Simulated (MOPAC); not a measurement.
# PM3 run of C2H7N (dimethylamine)

What is the adiabatic ionisation energy of C2H7N (dimethylamine) at PM3? 

The calculation is run with MOPAC 23.2.5.

7 further runs of the same task are left out: 7 set aside as unsound or not needed.

**Measured values to compare with.**

NIST CCCBDB quotes, for the gas: dipole moment 1.03 D.

From Active Thermochemical Tables, for the gas at 298.15 K: heat of formation -3.8 kcal/mol.

The results are compared with them further down.

## 1. The structure to begin with

C2H7N: 10 atoms, total charge 0, spin state singlet. SMILES: `CNC`. All atoms were displaced at random from a relaxed shape. The run starts from this shape.

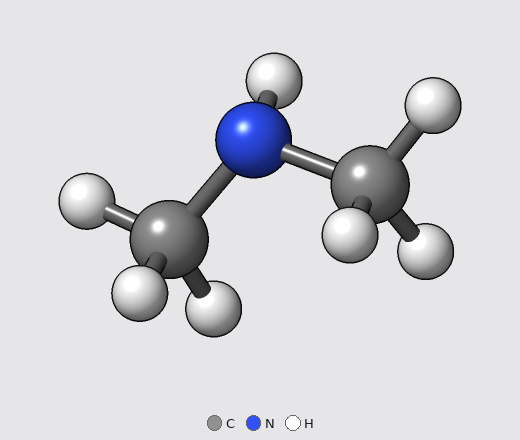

Viewed from a chosen angle; carbon grey, nitrogen blue, hydrogen white.

## 2. A structure relaxation at PM3

File mol.mop:

```
pm3 disp singlet mullik bonds cycles=300 gnorm=0.02 threads=1 aux(precision=6)
C2H7N, PM3

C     -0.869475 1     0.402374 1    -0.750457 1
N     -0.453997 1    -0.168495 1     0.500865 1
C      0.945094 1    -0.509352 1     0.554945 1
H     -1.900336 1     0.689086 1    -0.717139 1
H     -0.731747 1    -0.332290 1    -1.533866 1
H     -0.278766 1     1.297121 1    -1.052790 1
H     -0.680422 1     0.456672 1     1.273009 1
H      1.162536 1    -1.291355 1    -0.158178 1
H      1.219027 1    -0.882981 1     1.545103 1
H      1.635085 1     0.348855 1     0.323760 1
```

Started as:

```bash
$ mopac mol.mop
```

mol.out:

```text
MOPAC v23.2.5
PM3 CALCULATION RESULTS
[...]
 *  GNORM      - EXIT WHEN GRADIENT NORM DROPS BELOW 0.020
[...]
           Empirical Formula: C2 H7 N  =    10 atoms
      MOLECULAR POINT GROUP   :   Cs
[...]
 CYCLE:     1 TIME:   0.000 TIME LEFT:  2.00D  GRAD.:    82.493 HEAT: -5.781432
[...]
 CYCLE:    54 TIME:   0.000 TIME LEFT:  2.00D  GRAD.:     0.012 HEAT: -7.932035
[...]
     SCF FIELD WAS ACHIEVED
[...]
                              SUM =         -7.93204 KCAL/MOL = FINAL HEAT OF FORMATION
          TOTAL ENERGY            =       -507.46745 EV
          ELECTRONIC ENERGY       =      -1648.29329 EV
          CORE-CORE REPULSION     =       1140.82585 EV
          COSMO AREA              =         92.45 SQUARE ANGSTROMS
          COSMO VOLUME            =         74.77 CUBIC ANGSTROMS
          GRADIENT NORM           =          0.01152          =       0.00364 PER ATOM
          IONIZATION POTENTIAL    =          9.218962 EV
          HOMO LUMO ENERGIES (EV) =         -9.219  2.909
          NO. OF FILLED LEVELS    =         10
          MOLECULAR WEIGHT        =         45.0840         POINT GROUP:  Cs
[...]
                             CARTESIAN COORDINATES
   1    C       -0.877251658     0.410981723    -0.771657007
   2    N       -0.456027994    -0.153741950     0.522687140
   3    C        0.971382253    -0.517570909     0.564563848
   4    H       -1.947075906     0.650869998    -0.726537663
   5    H       -0.728407439    -0.338932329    -1.559762815
   6    H       -0.331096682     1.321329094    -1.064333061
   7    H       -0.656310437     0.497515225     1.252305455
   8    H        1.170081579    -1.292053651    -0.187975730
   9    H        1.206131480    -0.933470535     1.552499617
  10    H        1.655722151     0.323510722     0.372332477
           Empirical Formula: C2 H7 N  =    10 atoms
[...]
              NET ATOMIC CHARGES AND DIPOLE CONTRIBUTIONS
  ATOM NO.   TYPE          CHARGE      No. of ELECS.   s-Pop       p-Pop
    1          C          -0.102275        4.1023     1.15162     2.95065
    2          N          -0.055250        5.0553     1.47882     3.57643
    3          C          -0.102268        4.1023     1.15162     2.95065
    4          H           0.044543        0.9555     0.95546
    5          H           0.045777        0.9542     0.95422
    6          H           0.018849        0.9812     0.98115
    7          H           0.041458        0.9585     0.95854
    8          H           0.045780        0.9542     0.95422
    9          H           0.044548        0.9555     0.95545
   10          H           0.018838        0.9812     0.98116
 DIPOLE           X         Y         Z       TOTAL
 POINT-CHG.     0.003    -0.078    -0.058     0.097
 HYBRID         0.681     1.125    -0.160     1.325
 SUM            0.683     1.047    -0.217     1.269
[...]
 * JOB ENDED NORMALLY *
[...]
```

Wall time 0.1 s (1 thread of Arm Neoverse V1, shared host).

Steps, from the record of the run:

```
step  energy from the first frame kept (eV)  largest force (eV/Å)
   0                                 0.0000                2.1146
   3                                -0.0885                0.1756
   6                                -0.0906                0.1011
   9                                -0.0918                0.0612
  12                                -0.0922                0.0626
  15                                -0.0926                0.0265
  18                                -0.0927                0.0202
  21                                -0.0931                0.0228
  24                                -0.0932                0.0060
  27                                -0.0932                0.0028
  30                                -0.0932                0.0019
  33                                -0.0932                0.0028
  36                                -0.0932                0.0100
  39                                -0.0933                0.0015
  42                                -0.0932                0.0061
  45                                -0.0933                0.0023
  48                                -0.0933                0.0014
  51                                -0.0933                0.0005
  53                                -0.0933                0.0003
```

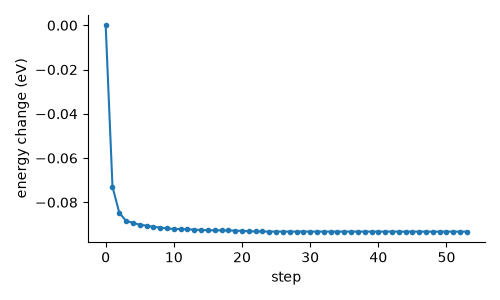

Energy along the run.

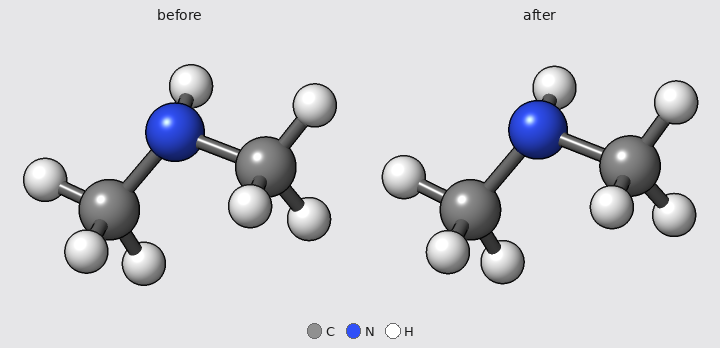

Before and after, at one scale.

After the run. Bond lengths: C1–N2 1.474 Å, N2–C3 1.474 Å, C1–H4 1.097 Å, C1–H5 1.098 Å, C1–H6 1.101 Å, N2–H7 0.998 Å, C3–H8 1.098 Å, C3–H9 1.097 Å, C3–H10 1.101 Å. Some angles: C1–N2–C3 113.4°, C1–N2–H7 109.5°, C3–N2–H7 109.5°, N2–C1–H4 109.0°, N2–C1–H5 109.3°, N2–C1–H6 114.1°, N2–C3–H8 109.3°, N2–C3–H9 109.0°, N2–C3–H10 114.1°, H4–C1–H5 108.1°.

## 3. The doublet cation: a geometry optimisation at PM3

File mol.mop:

```
PM3 GNORM=0.05 CYCLES=300 UHF DOUBLET CHARGE=1 DISP THREADS=1 AUX(PRECISION=6)
C2H7N

C     -0.877252 +1     0.410982 +1    -0.771657 +1
N     -0.456028 +1    -0.153742 +1     0.522687 +1
C      0.971382 +1    -0.517571 +1     0.564564 +1
H     -1.947076 +1     0.650870 +1    -0.726538 +1
H     -0.728407 +1    -0.338932 +1    -1.559763 +1
H     -0.331097 +1     1.321329 +1    -1.064333 +1
H     -0.656310 +1     0.497515 +1     1.252305 +1
H      1.170082 +1    -1.292054 +1    -0.187976 +1
H      1.206131 +1    -0.933471 +1     1.552500 +1
H      1.655722 +1     0.323511 +1     0.372332 +1
```

Started as:

```bash
$ mopac mol.mop
```

mol.out, shortened:

```text
MOPAC v23.2.5
PM3 CALCULATION RESULTS
[...]
 *  GNORM      - EXIT WHEN GRADIENT NORM DROPS BELOW 0.050
[...]
           Empirical Formula: C2 H7 N  =    10 atoms
      MOLECULAR POINT GROUP   :   Cs
[...]
 CYCLE:     1 TIME:   0.000 TIME LEFT:  2.00D  GRAD.:   123.513 HEAT:  195.1574
[...]
 CYCLE:   104 TIME:   0.000 TIME LEFT:  2.00D  GRAD.:     0.041 HEAT:  179.0924
[...]
     SCF FIELD WAS ACHIEVED
[...]
                              SUM =        179.09239 KCAL/MOL = FINAL HEAT OF FORMATION
          TOTAL ENERGY            =       -499.35730 EV
          ELECTRONIC ENERGY       =      -1637.54799 EV
          CORE-CORE REPULSION     =       1138.19069 EV
          COSMO AREA              =         91.68 SQUARE ANGSTROMS
          COSMO VOLUME            =         73.31 CUBIC ANGSTROMS
          GRADIENT NORM           =          0.04102          =       0.01297 PER ATOM
          IONIZATION POTENTIAL    =         17.104992 EV
          ALPHA SOMO LUMO (EV)    =        -17.105 -5.189
          BETA  SOMO LUMO (EV)    =        -19.172 -7.244
          NO. OF ALPHA ELECTRONS  =         10
          NO. OF BETA  ELECTRONS  =          9
          MOLECULAR WEIGHT        =         45.0840         POINT GROUP:  C2v
[...]
                             CARTESIAN COORDINATES
[...]
              NET ATOMIC CHARGES AND DIPOLE CONTRIBUTIONS
  ATOM NO.   TYPE          CHARGE      No. of ELECS.   s-Pop       p-Pop
    1          C          -0.229927        4.2299     1.16785     3.06208
    2          N           0.585641        4.4144     1.25977     3.15459
    3          C          -0.229929        4.2299     1.16785     3.06208
    4          H           0.132822        0.8672     0.86718
    5          H           0.124221        0.8758     0.87578
    6          H           0.134792        0.8652     0.86521
    7          H           0.090530        0.9095     0.90947
    8          H           0.124202        0.8758     0.87580
    9          H           0.134754        0.8652     0.86525
   10          H           0.132895        0.8671     0.86711
 DIPOLE           X         Y         Z       TOTAL
 POINT-CHG.    -0.313     0.522     0.788     0.996
 HYBRID        -0.059     0.098     0.148     0.187
 SUM           -0.372     0.620     0.936     1.183
[...]
                    (S**2)  =    0.755433
[...]
 * JOB ENDED NORMALLY *
[...]
```

Run time: 0.18 s. Hardware: 1 thread of Arm Neoverse V1, shared host.

The path in brief:

```
step  energy from the first frame kept (eV)  largest force (eV/Å)
   0                                 0.0000                4.4319
   5                                -0.5759                0.9648
  10                                -0.6481                0.8409
  15                                -0.6730                0.0639
  20                                -0.6743                0.0304
  25                                -0.6755                0.0439
  30                                -0.6813                0.2135
  35                                -0.6914                0.1113
  40                                -0.6944                0.0340
  45                                -0.6959                0.0867
  50                                -0.6961                0.0591
  55                                -0.6963                0.0029
  60                                -0.6963                0.0043
  65                                -0.6963                0.0035
  70                                -0.6963                0.0025
  75                                -0.6963                0.0015
  80                                -0.6963                0.0021
  85                                -0.6964                0.0037
  90                                -0.6965                0.0248
  95                                -0.6966                0.0184
 100                                -0.6966                0.0025
 103                                -0.6966                0.0009
```

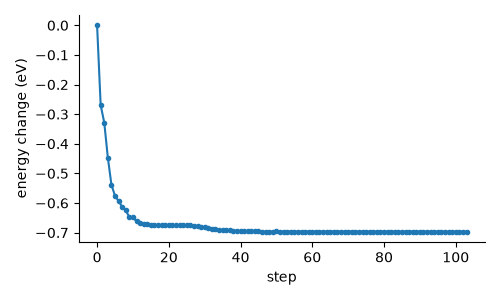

Energy along the run.

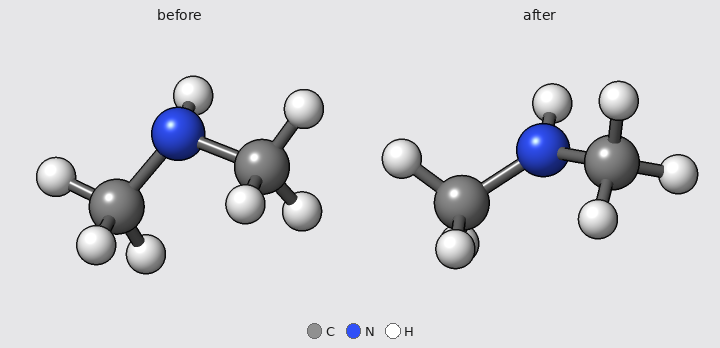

Before and after, at one scale.

After the run. Bond lengths: C1–N2 1.440 Å, N2–C3 1.440 Å, C1–H4 1.106 Å, C1–H5 1.104 Å, C1–H6 1.107 Å, N2–H7 0.992 Å, C3–H8 1.104 Å, C3–H9 1.107 Å, C3–H10 1.106 Å. Some angles: C1–N2–C3 122.7°, C1–N2–H7 118.6°, C3–N2–H7 118.6°, N2–C1–H4 110.7°, N2–C1–H5 113.2°, N2–C1–H6 110.2°, N2–C3–H8 113.2°, N2–C3–H9 110.2°, N2–C3–H10 110.7°, H4–C1–H5 108.1°.

## 4. Outcome

At PM3:

| quantity | value |
| --- | --- |
| run 1, PM3: total energy at the end | -18.64908 Eh |
| run 1, PM3: dipole moment | 1.27 D |
| run 1, PM3: HOMO energy | -9.22 eV |
| run 1, PM3: LUMO energy | 2.91 eV |
| run 1, PM3: HOMO–LUMO gap | 12.13 eV |
| run 1, PM3: heat of formation | -7.9 kcal/mol |
| doublet cation: total energy at the end | -18.35104 Eh |
| doublet cation: HOMO energy (over α and β) | -17.11 eV |
| doublet cation: LUMO energy (over α and β) | -7.24 eV |
| doublet cation: heat of formation | 179.1 kcal/mol |
| doublet cation: ⟨S²⟩ | 0.755 |
| adiabatic ionisation energy (to the doublet cation, no zero-point term) | 8.110 eV |

In words: The adiabatic ionisation energy (to the doublet cation, no zero-point term) is 8.11 eV (187 kcal/mol). The optimisation (run 1, PM3) took 53 steps and changed the energy by -0.093 eV. Mulliken charges (run 1, PM3) run from -0.30 on C1 to +0.11 on H8. Experiment gives 1.03 D for the dipole moment (NIST CCCBDB), so the computed value is 0.24 D (23 %) too high. The measured heat of formation at 298 K is -3.8 kcal/mol (Active Thermochemical Tables); the method is off by -4.1 kcal/mol. The optimisation (doublet cation) took 103 steps and changed the energy by -0.697 eV.
